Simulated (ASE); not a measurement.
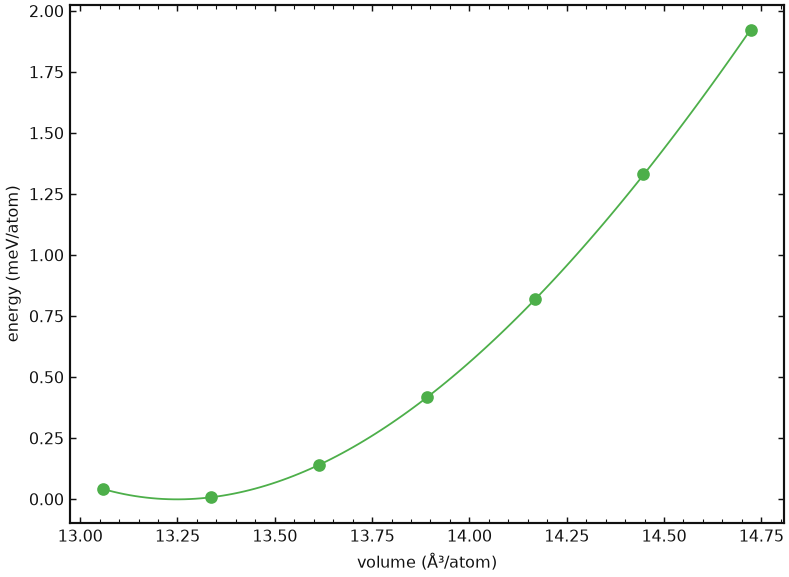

**Figure.** Energy against volume for V, space group Im-3m (No. 229).

A third-order Birch–Murnaghan fit gives V0 = 13.25 Å³/atom, B0 = 4.8 GPa and B′ = 5.9. The energy is 0.04 meV/atom at volume 13.06 Å³/atom and 1.92 meV/atom at 14.72 Å³/atom; the lowest computed point is at volume 13.34 Å³/atom (0.01 meV/atom), and no other minimum shows.

How it was computed, with ASE ASE 3.29.0: interatomic potential or force field; energies at scaled volumes of the given cell, shape and fractions fixed unless a setting frees them, counted from the fit's minimum, third-order Birch-Murnaghan fit.

- method: Morse
- potentials: Morse

Cell as given: a = 2.623 Å, b = 2.623 Å, c = 2.623 Å, α = 109.47°, β = 109.47°, γ = 109.47°; 1 atom.

Limits of the calculation: pair parameters drawn not fitted.

Run time: the ASE run behind this needed 0.77 s of wall time on one thread of Arm Neoverse V1. The host was shared with other jobs.
